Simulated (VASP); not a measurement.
# Gap of Cu2O (Cuprite), level by level, part 2 of 6

Which functional reproduces the measured band gap of Cu2O (Cuprite), and what does it cost? The start is a cell from a database of measured crystal structures.

VASP 6.6.1, plane waves and PAW; the level of theory is named at each step.

So far, least gap on mesh and path (eV): step 2 (bands, level LDA) 0.545; step 3 (bands, level PBEsol) 0.504.

The database entry behind the starting cell differs from later determinations by our own check (0.1 to 0.3 % short, probably kX units), so it need not match the best structure at ambient conditions.

## 4. Bands with PBE

This step: PBE; plane waves and PAW (Cu, O) (VASP 6.6.1).

PBE, the usual starting point, adds the gradient of the density.

INCAR reads:

```
SYSTEM = Cu2O
PREC = Accurate
ENCUT = 520
EDIFF = 1E-06
NELM = 100
ISMEAR = 0
SIGMA = 0.02
LREAL = .FALSE.
ALGO = Normal
GGA = PE
NBANDS = 44
LASPH = .TRUE.
LORBIT = 11
LWAVE = .FALSE.
LCHARG = .FALSE.
KPAR = 2
NCORE = 4
```

POSCAR reads:

```
Cu2O
1.0
    4.2600000000      0.0000000000      0.0000000000
    0.0000000000      4.2600000000      0.0000000000
    0.0000000000      0.0000000000      4.2600000000
Cu O
4 2
Direct
    0.2500000000      0.2500000000      0.2500000000
    0.2500000000      0.7500000000      0.7500000000
    0.7500000000      0.7500000000      0.2500000000
    0.7500000000      0.2500000000      0.7500000000
    0.0000000000      0.0000000000      0.0000000000
    0.5000000000      0.5000000000      0.5000000000
```

KPOINTS reads:

```
Automatic mesh
0
Gamma
3 3 3
0 0 0
```

KPOINTS_OPT reads:

```
Line mode
16
Line-mode
Reciprocal
  0.00000000   0.00000000   0.00000000 GAMMA
  0.00000000   0.50000000   0.00000000 X

  0.00000000   0.50000000   0.00000000 X
  0.50000000   0.50000000   0.00000000 M

  0.50000000   0.50000000   0.00000000 M
  0.00000000   0.00000000   0.00000000 GAMMA

  0.00000000   0.00000000   0.00000000 GAMMA
  0.50000000   0.50000000   0.50000000 R

  0.50000000   0.50000000   0.50000000 R
  0.00000000   0.50000000   0.00000000 X

  0.50000000   0.50000000   0.00000000 M
  0.50000000   0.50000000   0.50000000 R
```

PAW data sets: Cu and O (PBE family, release 64).

Launch:

```console
$ mpirun -np 8 vasp_std
```

Numbers of over 12 decimals in the logs are rounded to 6 here.

What it wrote:

```text
[banner, memory and clock lines left out]
running    8 mpi-ranks, on    1 nodes
[...]
LDA part: xc-table for (Slater+PW92), standard interpolation
 POSCAR, INCAR and KPOINTS ok, starting setup
[...]
entering main loop
       N       E                     dE             d eps       ncg     rms          rms(c)
DAV:   1     0.560609717990E+03    0.56061E+03   -0.23526E+04   352   0.198E+03
DAV:   2     0.674195075401E+02   -0.49319E+03   -0.45566E+03   352   0.407E+02
DAV:   3    -0.275130299414E+02   -0.94933E+02   -0.88898E+02   384   0.190E+02
DAV:   4    -0.332647383065E+02   -0.57517E+01   -0.56644E+01   488   0.546E+01
[...]
DAV:  12    -0.272195579364E+02    0.43819E-04   -0.26759E-04   460   0.162E-01    0.120E-02
DAV:  13    -0.272195579588E+02   -0.22421E-07   -0.27704E-05   452   0.668E-02    0.327E-03
DAV:  14    -0.272195581071E+02   -0.14827E-06   -0.36373E-06   336   0.244E-02
   1 F= -.27219558E+02 E0= -.27219558E+02  d E =-.562731E-11
 Start KPOINTS_OPT (optional k-point list driver)
k-point batch [1-4\96]
       N       E                     dE             ncg
DAV:   1     0.243666385680E+04    0.21013E+04      360
DAV:   2     0.539635713335E+03   -0.18970E+04      352
DAV:   3     0.173370173034E+03   -0.36627E+03      404
DAV:   4     0.149972348281E+03   -0.23398E+02      496
DAV:   5     0.149749468033E+03   -0.22288E+00      420
DAV:   6     0.149745009136E+03   -0.44589E-02      500
DAV:   7     0.149744931934E+03   -0.77202E-04      444
DAV:   8     0.149744928827E+03   -0.31065E-05      436
DAV:   9     0.149744928713E+03   -0.11398E-06      276
[...]
k-point batch [93-96\96]
       N       E                     dE             ncg
DAV:   1     0.238456198740E+04   -0.55811E+04      360
DAV:   2     0.504703776809E+03   -0.18799E+04      352
DAV:   3     0.155904671878E+03   -0.34880E+03      368
DAV:   4     0.138432734739E+03   -0.17472E+02      480
DAV:   5     0.138234779739E+03   -0.19795E+00      432
DAV:   6     0.138230370256E+03   -0.44095E-02      460
DAV:   7     0.138230226596E+03   -0.14366E-03      424
DAV:   8     0.138230218911E+03   -0.76851E-05      364
DAV:   9     0.138230218490E+03   -0.42120E-06      320
```

The job ended after 40 s (8 MPI ranks of Intel Xeon Platinum 8488C (Sapphire Rapids), shared host; peak memory 1.1 GiB).

Parts of OUTCAR (step 4):

```text
  Total        2.1385950      2.1385950      2.1385950     -0.0000000     -0.0000000     -0.0000000
  in kB       44.3210800     44.3210800     44.3210800     -0.0000000     -0.0000000     -0.0000000
  external PRESSURE =      44.3210800 kB  Pullay stress =       0.0000000 kB

 POSITION                                       TOTAL-FORCE (eV/Angst)
 -----------------------------------------------------------------------------------
      1.06500      1.06500      1.06500         0.000000     -0.000000      0.000000
      1.06500      3.19500      3.19500         0.000000     -0.000000      0.000000
      3.19500      3.19500      1.06500        -0.000000      0.000000     -0.000000
      3.19500      1.06500      3.19500         0.000000      0.000000     -0.000000
      0.00000      0.00000      0.00000        -0.000000     -0.000000     -0.000000
      2.13000      2.13000      2.13000        -0.000000     -0.000000     -0.000000
 -----------------------------------------------------------------------------------
    total drift:                               -0.000000      0.000000      0.000000

  FREE ENERGIE OF THE ION-ELECTRON SYSTEM (eV)
  ---------------------------------------------------
  free  energy   TOTEN  =       -27.2195581071 eV

  energy  without entropy=      -27.2195581071  energy(sigma->0) =      -27.21955811

[... 2 parts as in an earlier step ...]

[... 1 further part left out ...]
[key lines of the parts left out:]
E-fermi :   4.8746
```

At this level the cell is under a pressure of 4.4 GPa, so at these settings it is away from equilibrium.

Electronic bands along the path, in eV, zero at the valence-band top; v1 is the highest filled band, c1 the lowest empty one:

| point | v4 | v3 | v2 | v1 | c1 | c2 | c3 | c4 |
| --- | --- | --- | --- | --- | --- | --- | --- | --- |
| Γ | -1.58 | 0.00 | 0.00 | 0.00 | 0.54 | 1.24 | 1.24 | 7.95 |
| X | -1.20 | -1.20 | -0.39 | -0.39 | 2.27 | 2.27 | 4.23 | 4.23 |
| M | -1.21 | -1.21 | -0.66 | -0.66 | 1.92 | 1.92 | 3.86 | 3.86 |
| Γ | -1.58 | 0.00 | 0.00 | 0.00 | 0.54 | 1.24 | 1.24 | 7.95 |
| R | -0.99 | -0.57 | -0.57 | -0.57 | 2.46 | 2.46 | 2.46 | 4.89 |
| X | -1.20 | -1.20 | -0.39 | -0.39 | 2.27 | 2.27 | 4.23 | 4.23 |
| jump to M | -1.21 | -1.21 | -0.66 | -0.66 | 1.92 | 1.92 | 3.86 | 3.86 |
| R | -0.99 | -0.57 | -0.57 | -0.57 | 2.46 | 2.46 | 2.46 | 4.89 |

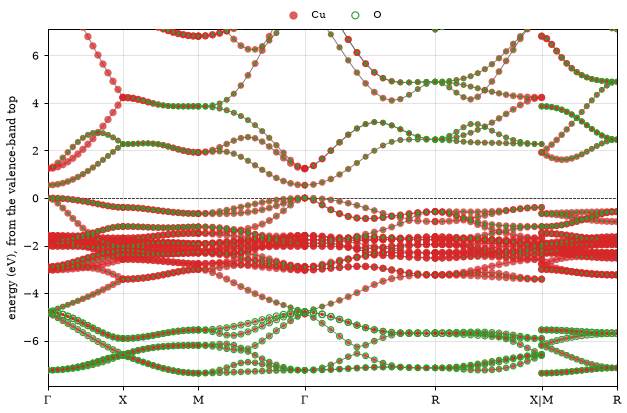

Electronic bands along the path; dots are coloured as in the legend, and their area grows with the weight.

The gap is 0.54 eV, direct at Γ. Against LDA that is -0.01 eV; the cost is about the same. The direct gap lies -1.63 eV from the measured 2.17 eV.

## 5. Bands with r2SCAN

This step: r2SCAN; plane waves and PAW (Cu, O) (VASP 6.6.1).

r2SCAN adds the kinetic-energy density, costs more than a GGA and is run with LASPH.

Edit INCAR of step 4 so:

```diff
@@ -9,5 +9,5 @@
 ALGO = Normal
-GGA = PE
+METAGGA = R2SCAN
+LASPH = .TRUE.
 NBANDS = 44
-LASPH = .TRUE.
 LORBIT = 11
```

POSCAR is that of step 4.

KPOINTS is that of step 4.

KPOINTS_OPT is that of step 4.

Launch:

```console
$ mpirun -np 8 vasp_std
```

What it wrote:

```text
[banner, memory and clock lines left out]
running    8 mpi-ranks, on    1 nodes
[...]
[... a notice as in an earlier step ...]

 LDA part: xc-table for (None), standard interpolation
 POSCAR, INCAR and KPOINTS ok, starting setup
[...]
entering main loop
       N       E                     dE             d eps       ncg     rms          rms(c)
DAV:   1     0.533257003749E+03    0.53326E+03   -0.24101E+04   352   0.203E+03
DAV:   2     0.277459480454E+02   -0.50551E+03   -0.46748E+03   352   0.417E+02
DAV:   3    -0.698223739369E+02   -0.97568E+02   -0.91417E+02   376   0.196E+02
DAV:   4    -0.756491183198E+02   -0.58267E+01   -0.57329E+01   476   0.560E+01
[...]
DAV:  13    -0.581780747874E+02    0.51530E-05   -0.14247E-04   472   0.986E-02    0.217E-02
DAV:  14    -0.581780645138E+02    0.10274E-04   -0.41945E-05   484   0.925E-02    0.239E-03
DAV:  15    -0.581780636833E+02    0.83056E-06   -0.14023E-06   300   0.111E-02
   1 F= -.58178064E+02 E0= -.58178064E+02  d E =-.383562E-34
 Start KPOINTS_OPT (optional k-point list driver)
k-point batch [1-4\96]
       N       E                     dE             ncg
DAV:   1     0.242528866290E+04    0.20899E+04      360
DAV:   2     0.477039393267E+03   -0.19482E+04      352
DAV:   3     0.960689735208E+02   -0.38097E+03      384
DAV:   4     0.715872571544E+02   -0.24482E+02      480
DAV:   5     0.713348254496E+02   -0.25243E+00      428
DAV:   6     0.713291196708E+02   -0.57058E-02      496
DAV:   7     0.713289881433E+02   -0.13153E-03      460
DAV:   8     0.713289840049E+02   -0.41384E-05      400
DAV:   9     0.713289837404E+02   -0.26445E-06      300
[...]
k-point batch [93-96\96]
       N       E                     dE             ncg
DAV:   1     0.238160155629E+04   -0.55841E+04      360
DAV:   2     0.441033113007E+03   -0.19406E+04      352
DAV:   3     0.781676395173E+02   -0.36287E+03      368
DAV:   4     0.604296137540E+02   -0.17738E+02      464
DAV:   5     0.601559098485E+02   -0.27370E+00      432
DAV:   6     0.601493981040E+02   -0.65117E-02      456
DAV:   7     0.601491580522E+02   -0.24005E-03      440
DAV:   8     0.601491451857E+02   -0.12867E-04      356
DAV:   9     0.601491445376E+02   -0.64806E-06      344
```

Wall time 1.9 min (8 MPI ranks); peak memory 1.1 GiB; 12 min of CPU time.

OUTCAR, selected parts (step 5):

```text
  Total        0.1291516      0.1291516      0.1291516     -0.0000000     -0.0000000      0.0000000
  in kB        2.6765883      2.6765883      2.6765883     -0.0000000     -0.0000000      0.0000000
  external PRESSURE =       2.6765883 kB  Pullay stress =       0.0000000 kB

 POSITION                                       TOTAL-FORCE (eV/Angst)
 -----------------------------------------------------------------------------------
      1.06500      1.06500      1.06500         0.000000      0.000000      0.000000
      1.06500      3.19500      3.19500         0.000000      0.000000     -0.000000
      3.19500      3.19500      1.06500         0.000000     -0.000000     -0.000000
      3.19500      1.06500      3.19500        -0.000000     -0.000000      0.000000
      0.00000      0.00000      0.00000        -0.000000      0.000000     -0.000000
      2.13000      2.13000      2.13000        -0.000000      0.000000     -0.000000
 -----------------------------------------------------------------------------------
    total drift:                               -0.000000      0.000000      0.000000

  FREE ENERGIE OF THE ION-ELECTRON SYSTEM (eV)
  ---------------------------------------------------
  free  energy   TOTEN  =       -58.1780636833 eV

  energy  without entropy=      -58.1780636833  energy(sigma->0) =      -58.17806368

[... 2 parts as in an earlier step ...]

[... 1 further part left out ...]
[key lines of the parts left out:]
E-fermi :   4.7755
```

Electronic bands along the path, in eV, zero at the valence-band top; v1 is the highest filled band, c1 the lowest empty one:

| point | v4 | v3 | v2 | v1 | c1 | c2 | c3 | c4 |
| --- | --- | --- | --- | --- | --- | --- | --- | --- |
| Γ | -1.66 | 0.00 | 0.00 | 0.00 | 0.77 | 1.50 | 1.50 | 8.46 |
| X | -1.28 | -1.28 | -0.38 | -0.38 | 2.53 | 2.53 | 4.53 | 4.53 |
| M | -1.29 | -1.29 | -0.66 | -0.66 | 2.20 | 2.20 | 4.16 | 4.16 |
| Γ | -1.66 | 0.00 | 0.00 | 0.00 | 0.77 | 1.50 | 1.50 | 8.46 |
| R | -0.93 | -0.60 | -0.60 | -0.60 | 2.74 | 2.74 | 2.74 | 5.26 |
| X | -1.28 | -1.28 | -0.38 | -0.38 | 2.53 | 2.53 | 4.53 | 4.53 |
| jump to M | -1.29 | -1.29 | -0.66 | -0.66 | 2.20 | 2.20 | 4.16 | 4.16 |
| R | -0.93 | -0.60 | -0.60 | -0.60 | 2.74 | 2.74 | 2.74 | 5.26 |

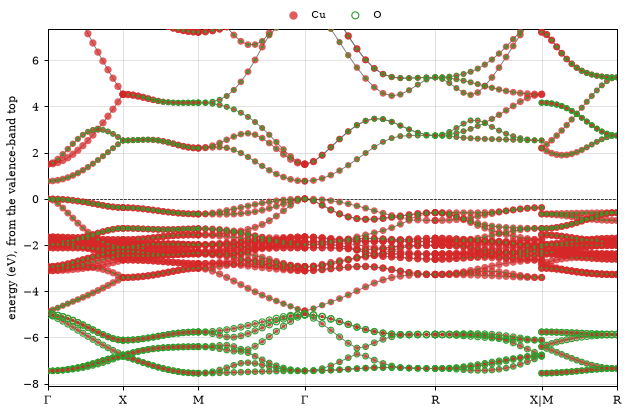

Electronic bands along the path; dots are coloured as in the legend, and their area grows with the weight.

The gap is 0.77 eV, direct at Γ. Against LDA that is +0.22 eV; this run took 2.9 times the core time. The direct gap lies -1.40 eV from the measured 2.17 eV.

## 6. Bands with TB-mBJ

This step: TB-mBJ; plane waves and PAW (Cu, O) (VASP 6.6.1).

TB-mBJ is a local potential fitted to gaps: it costs far less than a hybrid but gives no energy.

Edit INCAR of step 5 so:

```diff
@@ -4,3 +4,3 @@
 EDIFF = 1E-06
-NELM = 100
+NELM = 150
 ISMEAR = 0
@@ -9,3 +9,3 @@
 ALGO = Normal
-METAGGA = R2SCAN
+METAGGA = MBJ
 LASPH = .TRUE.
```

POSCAR is that of step 5.

KPOINTS is that of step 5.

KPOINTS_OPT is that of step 5.

Launch:

```console
$ mpirun -np 8 vasp_std
```

What it wrote:

```text
[... set-up lines as in an earlier step ...]
 entering main loop
       N       E                     dE             d eps       ncg     rms          rms(c)
DAV:   1     0.954232757010E+03    0.95423E+03   -0.22950E+04   352   0.191E+03
DAV:   2     0.458009827536E+03   -0.49622E+03   -0.45738E+03   352   0.391E+02
DAV:   3     0.364798579737E+03   -0.93211E+02   -0.85677E+02   368   0.190E+02
DAV:   4     0.358353968147E+03   -0.64446E+01   -0.63023E+01   532   0.579E+01
[...]
DAV:  51     0.378927310743E+03    0.30857E-04   -0.19636E-10   176   0.124E-04    0.413E-05
DAV:  52     0.378927318843E+03    0.80999E-05   -0.86138E-11   176   0.704E-05    0.437E-05
DAV:  53     0.378927318237E+03   -0.60615E-06   -0.15684E-11   176   0.444E-05
   1 F= 0.37892732E+03 E0= 0.37892732E+03  d E =-.484102E-30
 Start KPOINTS_OPT (optional k-point list driver)
k-point batch [1-4\96]
       N       E                     dE             ncg
DAV:   1     0.277925295253E+04    0.24439E+04      364
DAV:   2     0.864614959604E+03   -0.19146E+04      352
DAV:   3     0.492923460533E+03   -0.37169E+03      380
DAV:   4     0.468939561637E+03   -0.23984E+02      440
[...]
DAV:   8     0.468531566294E+03   -0.25288E-04      448
DAV:   9     0.468531563513E+03   -0.27809E-05      284
DAV:  10     0.468531563474E+03   -0.38937E-07      232
[...]
k-point batch [93-96\96]
       N       E                     dE             ncg
DAV:   1     0.274533159572E+04   -0.52204E+04      360
DAV:   2     0.837787669286E+03   -0.19075E+04      352
DAV:   3     0.478927694861E+03   -0.35886E+03      368
DAV:   4     0.461533190151E+03   -0.17395E+02      472
DAV:   5     0.461252788225E+03   -0.28040E+00      488
DAV:   6     0.461244549503E+03   -0.82387E-02      512
DAV:   7     0.461244079343E+03   -0.47016E-03      544
DAV:   8     0.461244077806E+03   -0.15368E-05      364
DAV:   9     0.461244077720E+03   -0.86444E-07      304
```

Wall time 86 s (8 MPI ranks); peak memory 1.1 GiB; 9.1 min of CPU time.

OUTCAR, selected parts (step 6):

```text
  Total     -345.1992522   -345.1992522   -345.1992522      0.0000000      0.0000000     -0.0000000
  in kB    -7154.0444026  -7154.0444026  -7154.0444026      0.0000000      0.0000000     -0.0000000
  external PRESSURE =   -7154.0444026 kB  Pullay stress =       0.0000000 kB

 POSITION                                       TOTAL-FORCE (eV/Angst)
 -----------------------------------------------------------------------------------
      1.06500      1.06500      1.06500        -0.000000     -0.000000      0.000000
      1.06500      3.19500      3.19500         0.000000      0.000000     -0.000000
      3.19500      3.19500      1.06500        -0.000000     -0.000000      0.000000
      3.19500      1.06500      3.19500         0.000000     -0.000000     -0.000000
      0.00000      0.00000      0.00000        -0.000000      0.000000      0.000000
      2.13000      2.13000      2.13000        -0.000000      0.000000      0.000000
 -----------------------------------------------------------------------------------
    total drift:                               -0.000000      0.000000      0.000000

  FREE ENERGIE OF THE ION-ELECTRON SYSTEM (eV)
  ---------------------------------------------------
  free  energy   TOTEN  =       378.9273182369 eV

  energy  without entropy=      378.9273182369  energy(sigma->0) =      378.92731824

[... 2 parts as in an earlier step ...]

[... 1 further part left out ...]
[key lines of the parts left out:]
E-fermi :   6.6046
```

This functional is a potential without an energy, so its energies, forces and stress mean nothing and are not read.

Electronic bands along the path, in eV, zero at the valence-band top; v1 is the highest filled band, c1 the lowest empty one:

| point | v4 | v3 | v2 | v1 | c1 | c2 | c3 | c4 |
| --- | --- | --- | --- | --- | --- | --- | --- | --- |
| Γ | -1.66 | 0.00 | 0.00 | 0.00 | 0.80 | 1.82 | 1.82 | 8.64 |
| X | -1.47 | -1.47 | -0.31 | -0.31 | 2.47 | 2.47 | 4.74 | 4.74 |
| M | -1.48 | -1.48 | -0.59 | -0.59 | 2.36 | 2.36 | 4.13 | 4.13 |
| Γ | -1.66 | 0.00 | 0.00 | 0.00 | 0.80 | 1.82 | 1.82 | 8.64 |
| R | -0.80 | -0.56 | -0.56 | -0.56 | 2.89 | 2.89 | 2.89 | 5.30 |
| X | -1.47 | -1.47 | -0.31 | -0.31 | 2.47 | 2.47 | 4.74 | 4.74 |
| jump to M | -1.48 | -1.48 | -0.59 | -0.59 | 2.36 | 2.36 | 4.13 | 4.13 |
| R | -0.80 | -0.56 | -0.56 | -0.56 | 2.89 | 2.89 | 2.89 | 5.30 |

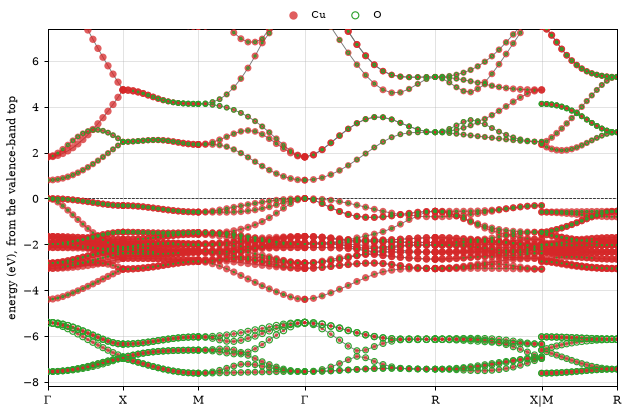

Electronic bands along the path; dots are coloured as in the legend, and their area grows with the weight.

The gap is 0.80 eV, direct at Γ. Against LDA that is +0.25 eV; this run took 2.3 times the core time. The direct gap lies -1.37 eV from the measured 2.17 eV.

[end of part 2 of 6]

[Lines on the potential files, build, host, timing and source positions are cut from VASP's logs without a mark.]

[Logs are printed without paths, hosts, clocks, repeated set-up lines and the standing remarks that a program may print on its own settings, such as how far it seeks lower states.]

[Hosts, paths, dates, database ids (printed as entryN), source tags and the programs' standing remarks are cut or masked in the printed files.]

[A measured line is paired with the nearest computed mode of its activity, which favours agreement.]

[In band tables of VASP the shares of atoms and orbitals are scaled to a sum of 1 inside the atoms' spheres.]
